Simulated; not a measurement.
# Starting-point dependence of the GW gap of InAgTe2 (I-42d), part 2 of 2

One-shot GW is not self-consistent; how far does the start matter for InAgTe2 (I-42d)?

G0W0 on several functionals, plane waves, PAW. Known limits of the many-body steps: not at the basis limit; d shell near the gap, gap tends to lie low; no spin-orbit coupling; coarse k mesh.

So far. Step 2 (G0W0 on PBE): The gap on the mesh goes from 0.42 eV to 0.95 eV, a correction of +0.53 eV. Between the two edge states, bare exchange in place of the xc potential would open the gap by 5.61 eV, and correlation takes back 5.08 eV.

In doubt: masses and optical values from hybrid runs of this build are listed as unsure (steps 3, 4), which bears on the screening that GW takes from such a start; one-shot GW on d or f shells is unsure, so the values of those runs are not to be relied on.

### 3. G0W0 on HSE06

The same correction from a different start measures what one shot leaves open.

This step: G0W0 on HSE06, plane waves, PAW; PAW set soft_1.

Contents of input.yaml:

```yaml
crystal:
  lattice:
    - [-3.2336, 3.2336, 6.31655]
    - [3.2336, -3.2336, 6.31655]
    - [3.2336, 3.2336, -6.31655]
  atoms:
    - { symbol: In, position: [0.5, 0.5, 0.0] }
    - { symbol: In, position: [0.25, 0.75, 0.5] }
    - { symbol: Ag, position: [0.0, 0.0, 0.0] }
    - { symbol: Ag, position: [0.75, 0.25, 0.5] }
    - { symbol: Te, position: [0.375, 0.3868, 0.5118] }
    - { symbol: Te, position: [0.6132, 0.125, 0.9882] }
    - { symbol: Te, position: [0.875, 0.8632, 0.4882] }
    - { symbol: Te, position: [0.1368, 0.625, 0.0118] }
kpoints:
  mp_grid: { grid: [4, 4, 4] }
hamiltonian:
  xc: hse06
  pseudopotentials: { kind: paw, paw: { folder: soft_1 } }
scf:
  occupations: { method: fixed }
gw:
  n_empty_bands: 461
  ecut_chi: 84
  qp_bands: [v2, c2]
  qp_kpoints: band_edges
  screening: { model: contour_deformation }
```

Run with:

```bash
$ dft run input.yaml --threads 3 --pin off --max-ram 92160MiB --backend cuda --events-out ev --progress --plain --runs-dir out --devices 1 --max-vram 13GiB
```

Numbers of over 12 decimals in the logs are rounded to 6 here.

What it wrote:

```text
GPUs: using 1 of 1 available (devices: 1).
[...]
davidson cushion auto → on  (no smearing: the cushion is to keep the highest requested band from converging to the state above it; pin scf.eigensolver.cushion to override)
[...]
GPU FFT provider: cuFFT
GPU libraries: cuBLAS 13.8.2, cuFFT 12.4.0, cuSOLVER 12.3.4
Crystal: 8 atoms, lattice volume = 264.188 Å³
Basis set: ecut = 420 eV, 5149 PW (Γ)
Bands: 77, of which v1, the nominal top of the filled ones, is band 64 counted from 1 (63 counted from 0)
Symmetry: 8 space group operations
[...]
k-points: 13 of 64 (time reversal used)
[...]
GPU buffer pool allocated for 157464 grid points (all kernels)
[...]
iter 1 solved again at ethr=8.92e-4 eV; its pass at ethr=1.00e-1 eV (dr2=1.14e0 eV) is discarded
[...]
SCF iter   6: F=-54299.243697 eV  HF=-54299.243694 eV  |F-HF|=3.12e-6  |Δ(HF+E_count)|=   2.84e-5  Δρ=7.96e-5  dr2=1.30e-5  ethr=1.91e-7  ⟨swp⟩=4.0  Hψ=2742  notcnv=0
SCF 1 stopped early in 6 iterations: F = -54299.243697 eV  dr2 = 1.30e-5
[...]
GPU FFT provider: cuFFT
GPU libraries: cuBLAS 13.8.2, cuFFT 12.4.0, cuSOLVER 12.3.4
[...]
GPU buffer pool allocated for 157464 grid points (all kernels)
[...]
Frozen-core exchange: fock
[...]
Internal energy: -54332.163917 eV  (E = F + TS)
E sigma→0 (E₀):  -54332.163917 eV
Fermi energy:    7.128799 eV
[...]
--- Band table (eV; the first three rows and the last of 13) ---
  k-point 0: bands = [... 60 lower, 5.1764, 7.0371, 7.0371, 7.1288, 8.4072, 10.0050, 10.2360, 11.5867, ... 2 higher]
  k-point 1: bands = [... 60 lower, 5.6027, 5.8000, 6.3585, 6.8518, 9.5792, 10.1997, 10.9670, 11.2329, ... 2 higher]
  k-point 2: bands = [... 60 lower, 6.2106, 6.2106, 6.5506, 6.5506, 9.2156, 9.2156, 11.0122, 11.0122, ... 2 higher]
  k-point 12: bands = [... 60 lower, 5.7435, 5.7435, 6.1140, 6.1140, 9.8105, 9.8105, 10.0566, 10.0566, ... 2 higher]
  guard bands above this table: 7 of the run's 77 bands. The solve was not asked for them (output.publish_guard_bands: true or output.eigenvalues: true publishes all)
[...]
0    63      7.0371   -19.0595     1.4931   -17.5259  0.7857     6.9966     6.9966  root
     0    64      7.1288   -19.1779     1.5286   -17.6127  0.7854     7.0922     7.0922  root
     0    65      8.4072    -9.7957    -3.3145   -13.2556  0.8072     8.5528     8.5525  root
     0    66     10.0050    -6.3930    -3.2958    -9.6473  0.8089     9.9635     9.9635  root
     1    63      6.3585   -18.5215     1.8246   -16.6096  0.7762     6.2710     6.2712  root
     1    64      6.8518   -18.8760     1.5857   -17.2333  0.7834     6.7948     6.7949  root
     1    65      9.5792   -10.3360    -3.3595   -13.9021  0.7951     9.7865     9.7858  root
     1    66     10.1997    -8.6583    -3.4508   -12.2314  0.7972    10.3223    10.3219  root
[...]
12    63      6.1140   -18.1559     1.9018   -16.1481  0.7738     6.0079     6.0082  root
    12    64      6.1140   -18.1559     1.9018   -16.1481  0.7738     6.0079     6.0082  root
    12    65      9.8105    -9.4774    -3.3068   -12.9420  0.7969     9.9686     9.9682  root
    12    66      9.8105    -9.4774    -3.3068   -12.9420  0.7969     9.9686     9.9682  root
[key lines of the parts left out:]
Free energy (F): -54332.163917 eV
```

It took 3.1 min on 1 × NVIDIA H100 80GB HBM3 (shared by 6 runs) with 3 threads of AMD EPYC 7R13 (Zen 3), shared host; peak memory 3.4 GiB; 4.4 min of CPU time.

This step gave:

- bands summed: 525
- RPA ε∞ on this mesh (eigenvalues): 7.205, 7.205, 7.468
- plane waves in the screening matrix: 445
- q-points in the mesh: 64
- G0W0 gap on the mesh: 1.460 eV
- k of the valence top: 0, 0, 0
- k of the conduction bottom: 0, 0, 0
- starting gap on the mesh: 1.278 eV
- Z at the valence top: 0.7854
- Z at the conduction bottom: 0.8072
- least direct G0W0 gap on the computed points: 1.460 eV

Against the run with 4×4×4 mesh, 461 empty bands, screening to 84 eV, PAW set soft_1 files on PBE, the gap moves by +0.51 eV, while the start moved by +0.86 eV.

### 4. G0W0 on PBE0

This step: G0W0 on PBE0, plane waves, PAW; PAW set soft_1.

Changes to input.yaml since step 3:

```diff
@@ -17,3 +17,3 @@
 hamiltonian:
-  xc: hse06
+  xc: pbe0
   pseudopotentials: { kind: paw, paw: { folder: soft_1 } }
```

What it wrote:

```text
GPUs: using 1 of 1 available (devices: 1).
[...]
GPU FFT provider: cuFFT
GPU libraries: cuBLAS 13.8.2, cuFFT 12.4.0, cuSOLVER 12.3.4
Crystal: 8 atoms, lattice volume = 264.188 Å³
Basis set: ecut = 420 eV, 5149 PW (Γ)
Bands: 77, of which v1, the nominal top of the filled ones, is band 64 counted from 1 (63 counted from 0)
Symmetry: 8 space group operations
[...]
k-points: 13 of 64 (time reversal used)
[...]
1    65      9.8974   -10.2678    -3.2926   -13.5430  0.8131     9.8800     9.8800  root
     1    66     10.5317    -8.5719    -3.3489   -11.8094  0.8151    10.4205    10.4203  root
[...]
12    63      5.7547   -18.1395     1.7944   -16.4797  0.7936     5.8891     5.8894  root
    12    64      5.7547   -18.1395     1.7944   -16.4797  0.7936     5.8891     5.8894  root
    12    65     10.1424    -9.3949    -3.2160   -12.5313  0.8147    10.0628    10.0627  root
    12    66     10.1424    -9.3949    -3.2160   -12.5313  0.8147    10.0628    10.0627  root
[key lines of the parts left out:]
Free energy (F): -54326.153443 eV
Fermi energy:    6.807456 eV
```

Run time: 3.3 min. Hardware: 1 × NVIDIA H100 80GB HBM3 (shared by 6 runs) with 3 threads; peak memory 3.4 GiB.

This step gave:

```
bands summed                                 : 525
RPA ε∞ on this mesh (eigenvalues)            : 6.090, 6.090, 6.207
plane waves in the screening matrix          : 445
G0W0 gap on the mesh                         : 1.642 eV
k of the valence top                         : 0, 0, 0
k of the conduction bottom                   : 0, 0, 0
starting gap on the mesh                     : 1.867 eV
least direct G0W0 gap on the computed points : 1.642 eV
```

Against the run with 4×4×4 mesh, 461 empty bands, screening to 84 eV, PAW set soft_1 files on HSE06, the gap moves by +0.18 eV, while the start moved by +0.59 eV.

### 5. The starts together

All on the 4×4×4 mesh with 461 empty bands and screening to 84 eV. Times are wall times on 1 × NVIDIA H100 80GB HBM3 (shared by 6 runs) with 3 threads of AMD EPYC 7R13 (Zen 3), shared host, good to a factor of about two.

```csv
start,starting gap (eV),shift (eV),G0W0 gap (eV),RPA ε∞ (harmonic mean),"Z (valence, conduction)",time
PBE,0.42,+0.53,0.95,22.30,"0.72, 0.75",72 s
HSE06,1.28,+0.18,1.46,7.29,"0.79, 0.81",3.1 min
PBE0,1.87,−0.23,1.64,6.13,"0.80, 0.82",3.3 min
```

The parts of the quasiparticle energy at the two band edges (eV; QP = start + Σx + Σc − Vxc):

```csv
run,edge,start,Σx,Σc,Vxc,Z,QP
PBE,valence top,7.65,-19.78,1.80,-17.67,0.72,7.33
PBE,conduction bottom,8.07,-10.31,-3.28,-13.81,0.75,8.28
HSE06,valence top,7.13,-19.18,1.53,-17.61,0.79,7.09
HSE06,conduction bottom,8.41,-9.80,-3.31,-13.26,0.81,8.55
PBE0,valence top,6.81,-19.15,1.45,-17.89,0.80,6.99
PBE0,conduction bottom,8.67,-9.75,-3.26,-12.97,0.82,8.64
```

For a hybrid start, Vxc holds its share of exact exchange.

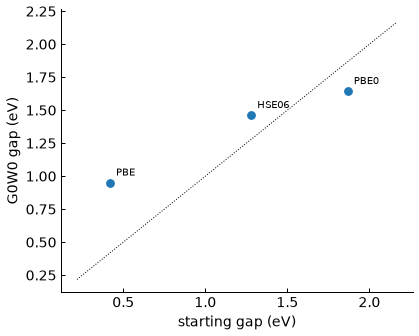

G0W0 gap against starting gap; on the dotted line the correction would vanish.

### 6. Summary of results

- G0W0@PBE: 0.95 eV (start 0.42 eV)
- G0W0@HSE06: 1.46 eV (start 1.28 eV)
- G0W0@PBE0: 1.64 eV (start 1.87 eV)
- known limits: not at the basis limit; d shell near the gap, gap tends to lie low; no spin-orbit coupling; coarse k mesh

What this shows: The starting gaps span 1.45 eV and the G0W0 gaps 0.69 eV. Between PBE and PBE0, 0.69 eV of the 1.45 eV survives, 48 %. On PBE0 the correction is negative: that start lies above its own G0W0 value. The smallest correction, +0.18 eV, is on HSE06, the start nearest to reproducing itself, though another is as near within the errors. Bands and cutoff are finite, so the gap is not at the basis limit. The miss can reach some tenths of an eV and take either sign; the mesh is an error of its own. The 4×4×4 mesh is coarse for this cell (its supercell is 31 Å along the shortest edge). The RPA ε∞ on it, from the PBE start, is 19.96 and 29.13; such meshes misread the long-range screening, most where the gap is narrow. The program warns that the mesh is coarse for exact exchange, which bears on the hybrid start's gap. A d shell, filled or nearly so, lies near the gap. One-shot GW converges very slowly in bands there, not always from below, and on a semilocal start the gap tends to come out low; starts rich in exact exchange can overshoot instead. The many-body steps are scalar-relativistic: spin-orbit coupling is not in them.

[Paths, hosts, dates, memory and timing lines, banners, echoed tables and standing remarks are left out of the program output.]

[Logs are printed without paths, hosts, clocks, repeated set-up lines and the standing remarks that a program may print on its own settings, such as how far it seeks lower states.]

[Runs of the session that timed out or met a known fault of the program may be left out.]

[Cells called generated may have been cut or substituted from an entry of the Crystallography Open Database or the Materials Project.]

[Hosts, paths, dates, database ids (printed as entryN), source tags and the programs' standing remarks are cut or masked in the printed files.]
